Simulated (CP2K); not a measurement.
**C2H2F2 (vinylidene fluoride): wB97X/aug-cc-pVDZ**

What is the energy change on altering one bond length of C2H2F2 (vinylidene fluoride) at wB97X/aug-cc-pVDZ? 

The results are computed with CP2K 2026.2.

**What was measured.**

From NIST CCCBDB, for the gas: dipole moment 1.38 D.

The results are compared with them further down.

## 1. Starting point

The species is C2H2F2 (6 atoms), meant as a singlet with charge 0. As SMILES, `C=C(F)F`. The shape is that of a PBE0-D4/def2-TZVP optimisation.

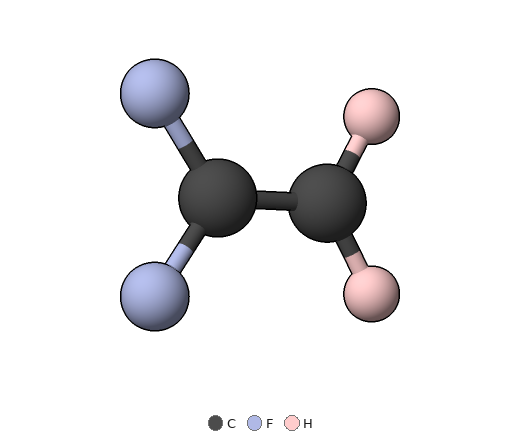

The structure, seen from a chosen angle (carbon dark grey, fluorine light blue, hydrogen pink).

## 2. The energy at wB97X/aug-cc-pVDZ

Input file molecule.xyz:

```xyz
6

C     -0.115900     0.471000    -0.544400
C      0.105000    -0.394600     0.420100
F     -0.454900    -0.363600     1.607600
F      0.919200    -1.422100     0.343000
H      0.394200     0.360600    -1.488400
H     -0.805600     1.284800    -0.384200
```

Input file run.inp:

```
&GLOBAL
  PROJECT_NAME run
  RUN_TYPE ENERGY
  PRINT_LEVEL MEDIUM
&END GLOBAL
&FORCE_EVAL
  METHOD QUICKSTEP
  &DFT
    BASIS_SET_FILE_NAME ./aug_cc_pvdz.basis
    POTENTIAL_FILE_NAME POTENTIAL
    &QS
      METHOD GAPW
      EPS_DEFAULT 1.0E-10
    &END QS
    &MGRID
      CUTOFF 280
      REL_CUTOFF 50
      NGRIDS 4
    &END MGRID
    &POISSON
      PERIODIC NONE
      POISSON_SOLVER MULTIPOLE
    &END POISSON
    &SCF
      SCF_GUESS ATOMIC
      EPS_SCF 1.0E-07
      MAX_SCF 80
      ADDED_MOS 10
      &DIAGONALIZATION
        ALGORITHM STANDARD
      &END DIAGONALIZATION
      &MIXING
        METHOD DIRECT_P_MIXING
        ALPHA 0.4
      &END MIXING
    &END SCF
    &XC
      &XC_FUNCTIONAL
        &HYB_GGA_XC_WB97X
        &END HYB_GGA_XC_WB97X
      &END XC_FUNCTIONAL
      &HF
        FRACTION 1.0
        &SCREENING
          EPS_SCHWARZ 1.0E-10
        &END SCREENING
        &INTERACTION_POTENTIAL
          POTENTIAL_TYPE MIX_CL
          SCALE_COULOMB 0.157706
          SCALE_LONGRANGE 0.842294
          OMEGA 0.3
        &END INTERACTION_POTENTIAL
        &MEMORY
          MAX_MEMORY 1050
        &END MEMORY
      &END HF
    &END XC
    &PRINT
      &MOMENTS
        PERIODIC F
        REFERENCE COM
        MAX_MOMENT 1
      &END MOMENTS
      &MO ON
        ENERGIES T
        OCCUPATION_NUMBERS T
        NDIGITS 6
        &EACH
          QS_SCF 0
        &END EACH
        ADD_LAST NUMERIC
      &END MO
      &LOWDIN ON
      &END LOWDIN
      &HIRSHFELD OFF
      &END HIRSHFELD
    &END PRINT
  &END DFT
  &SUBSYS
    &CELL
      ABC 10.3 11.3 11.7
      PERIODIC NONE
    &END CELL
    &TOPOLOGY
      COORD_FILE_NAME molecule.xyz
      COORD_FILE_FORMAT XYZ
      &CENTER_COORDINATES
      &END CENTER_COORDINATES
    &END TOPOLOGY
    &KIND C
      BASIS_SET aug-cc-pVDZ
      POTENTIAL ALL
      LEBEDEV_GRID 194
      RADIAL_GRID 100
    &END KIND
    &KIND F
      BASIS_SET aug-cc-pVDZ
      POTENTIAL ALL
      LEBEDEV_GRID 194
      RADIAL_GRID 100
    &END KIND
    &KIND H
      BASIS_SET aug-cc-pVDZ
      POTENTIAL ALL
      LEBEDEV_GRID 194
      RADIAL_GRID 100
    &END KIND
  &END SUBSYS
&END FORCE_EVAL
```

Started as:

```bash
$ OMP_NUM_THREADS=1 cp2k.psmp -i run.inp -o run.out
```

Log:

```text
CP2K| version string:                                       CP2K version 2026.2
[...]
 GLOBAL| Method name                                                        CP2K
[...]
 GLOBAL| Run type                                                         ENERGY
[...]
 DFT| Spin restricted Kohn-Sham (RKS) calculation                            RKS
 DFT| Multiplicity                                                             1
[...]
 DFT| Charge                                                                   0
[...]
 FUNCTIONAL| HYB_GGA_XC_WB97X:
[...]
 QS| Method:                                                                GAPW
[...]
 QS| Density cutoff [a.u.]:                                                140.0
[...]
 QS| Relative density cutoff [a.u.]:                                        25.0
[...]
                             - Atoms:                                          6
[...]
                             - Spherical basis functions:                    110
[...]
 Number of electrons:                                                         32
[...]
     1 P_Mix/Diag. 0.40E+00    6.5     0.86139247      -277.9040429823 -2.78E+02
[...]
    18 DIIS/Diag.  0.78E-07    1.3     0.00000007      -277.0363215164 -3.41E-13
  *** SCF run converged in    18 steps ***
[...]
  Overlap energy of the core charge distribution:               0.00000931008690
  Self energy of the core charge distribution:               -270.17322052543756
  Core Hamiltonian energy:                                    -23.13575911374414
  Hartree energy:                                              64.35118844525681
  Exchange-correlation energy:                                 -6.77558109092922
  Hartree-Fock Exchange energy:                                -9.20780617181867
[...]
                     Mulliken Population Analysis
 #  Atom  Element  Kind  Atomic population                           Net charge
       1     C        1          5.464853                              0.535147
       2     C        1          4.961783                              1.038217
       3     F        2          9.386492                             -0.386492
       4     F        2          9.386226                             -0.386226
       5     H        3          1.400418                             -0.400418
       6     H        3          1.400228                             -0.400228
 # Total charge                             32.000000                 -0.000000
[...]
  Dipole moment [Debye]
    X= -0.2145706E+00 Y=  0.8389077E+00 Z= -0.9352580E+00  Total=      1.2745643
 ENERGY| Total FORCE_EVAL ( QS ) energy [hartree]           -277.036321516442683
[...]
```

Wall time 31 s (1 thread of Arm Neoverse V2, shared host); peak memory 0.81 GiB.

## 3. The distorted shape at the same level

Input file calc.inp:

```
&FORCE_EVAL
    METHOD QS
    &DFT
        BASIS_SET_FILE_NAME ./aug_cc_pvdz.basis
        POTENTIAL_FILE_NAME POTENTIAL
        CHARGE 0
        MULTIPLICITY 1
        &QS
            METHOD GAPW
            EPS_DEFAULT 1.0E-10
        &END
        &MGRID
            CUTOFF 280
            REL_CUTOFF 50
            NGRIDS 4
        &END
        &POISSON
            PERIODIC NONE
            POISSON_SOLVER MULTIPOLE
        &END
        &SCF
            SCF_GUESS ATOMIC
            EPS_SCF 1.0E-07
            MAX_SCF 150
            ADDED_MOS 5
            &DIAGONALIZATION
                ALGORITHM STANDARD
            &END
            &MIXING
                METHOD DIRECT_P_MIXING
                ALPHA 0.4
            &END
        &END
        &XC
            &XC_FUNCTIONAL
                &HYB_GGA_XC_WB97X
                &END
            &END
            &HF
                FRACTION 1.0
                &SCREENING
                    EPS_SCHWARZ 1.0E-10
                    SCREEN_ON_INITIAL_P F
                &END
                &INTERACTION_POTENTIAL
                    POTENTIAL_TYPE MIX_CL
                    SCALE_COULOMB 0.157706
                    SCALE_LONGRANGE 0.842294
                    OMEGA 0.3
                &END
                &MEMORY
                    MAX_MEMORY 1050
                &END
            &END
        &END
        &PRINT
            &MOMENTS
                PERIODIC F
                REFERENCE COM
                MAX_MOMENT 1
            &END
            &MO ON
                ENERGIES T
                OCCUPATION_NUMBERS T
                NDIGITS 6
                &EACH
                    QS_SCF 0
                &END
                ADD_LAST NUMERIC
            &END
            &LOWDIN ON
            &END
            &HIRSHFELD OFF
            &END
        &END
    &END
    &SUBSYS
        &CELL
            ABC [angstrom] 10.3 11.3 12.1
            PERIODIC NONE
        &END
        &COORD
            C      0.052064     0.461700    -0.900636
            C      0.272964    -0.403900     0.063864
            F     -0.454900    -0.363600     1.607600
            F      1.087164    -1.431400    -0.013236
            H      0.562164     0.351300    -1.844636
            H     -0.637636     1.275500    -0.740436
        &END
        &TOPOLOGY
            &CENTER_COORDINATES
            &END
        &END
        &KIND C
            BASIS_SET aug-cc-pVDZ
            POTENTIAL ALL
            LEBEDEV_GRID 194
            RADIAL_GRID 100
        &END
        &KIND F
            BASIS_SET aug-cc-pVDZ
            POTENTIAL ALL
            LEBEDEV_GRID 194
            RADIAL_GRID 100
        &END
        &KIND H
            BASIS_SET aug-cc-pVDZ
            POTENTIAL ALL
            LEBEDEV_GRID 194
            RADIAL_GRID 100
        &END
    &END
&END

&GLOBAL
    PROJECT_NAME calc
    RUN_TYPE ENERGY
    PRINT_LEVEL MEDIUM
&END
```

Started as:

```bash
$ OMP_NUM_THREADS=1 cp2k.psmp -i calc.inp > calc.out 2>&1
```

Log:

```text
CP2K| version string:                                       CP2K version 2026.2
[...]
 GLOBAL| Method name                                                        CP2K
[...]
 GLOBAL| Run type                                                         ENERGY
[...]
 DFT| Spin restricted Kohn-Sham (RKS) calculation                            RKS
 DFT| Multiplicity                                                             1
[...]
 DFT| Charge                                                                   0
[...]
 FUNCTIONAL| HYB_GGA_XC_WB97X:
[...]
 QS| Method:                                                                GAPW
[...]
 QS| Density cutoff [a.u.]:                                                140.0
[...]
 QS| Relative density cutoff [a.u.]:                                        25.0
[...]
                             - Atoms:                                          6
[...]
                             - Spherical basis functions:                    110
[...]
 Number of electrons:                                                         32
[...]
     1 P_Mix/Diag. 0.40E+00    6.3     0.83219977      -277.4440432421 -2.77E+02
[...]
    20 DIIS/Diag.  0.94E-07    1.4     0.00000010      -276.9802137709 -4.55E-13
  *** SCF run converged in    20 steps ***
[...]
  Overlap energy of the core charge distribution:               0.00000927417623
  Self energy of the core charge distribution:               -270.17322052543756
  Core Hamiltonian energy:                                    -23.67301173185885
  Hartree energy:                                              64.94710746188890
  Exchange-correlation energy:                                 -6.68519628462242
  Hartree-Fock Exchange energy:                                -9.16733812816323
[...]
                     Mulliken Population Analysis
 #  Atom  Element  Kind  Atomic population                           Net charge
       1     C        1          5.236582                              0.763418
       2     C        1          5.283019                              0.716981
       3     F        2          9.476536                             -0.476536
       4     F        2          9.355292                             -0.355292
       5     H        3          1.348607                             -0.348607
       6     H        3          1.299965                             -0.299965
 # Total charge                             32.000000                 -0.000000
[...]
  Dipole moment [Debye]
    X=  0.5089007E+00 Y=  0.1019617E+01 Z= -0.2831388E+01  Total=      3.0521069
 ENERGY| Total FORCE_EVAL ( QS ) energy [hartree]           -276.980213770910439
[...]
```

Run time: 35 s. Hardware: 1 thread of Arm Neoverse V2, shared host; peak memory 0.83 GiB.

## 4. Summary of results

At wB97X/aug-cc-pVDZ:

| quantity | value |
| --- | --- |
| first shape: total energy | -277.03632 Eh |
| first shape: dipole moment | 1.27 D |
| first shape: HOMO energy | -10.21 eV |
| first shape: LUMO energy | 1.29 eV |
| first shape: HOMO–LUMO gap | 11.50 eV |
| distorted shape: total energy | -276.98021 Eh |
| distorted shape: dipole moment | 3.05 D |
| distorted shape: HOMO energy | -11.12 eV |
| distorted shape: LUMO energy | 0.66 eV |
| distorted shape: HOMO–LUMO gap | 11.78 eV |
| energy change with the C2–F3 bond stretched from 1.313 to 1.707 Å | 1.527 eV |

With the C2–F3 bond stretched from 1.313 to 1.707 Å the energy rises by 1.53 eV (147 kJ/mol). The first shape isn't relaxed at this level, so the change isn't measured from a minimum. Experiment gives 1.38 D for the dipole moment (NIST CCCBDB), so the computed value is 0.11 D (8 %) too low.
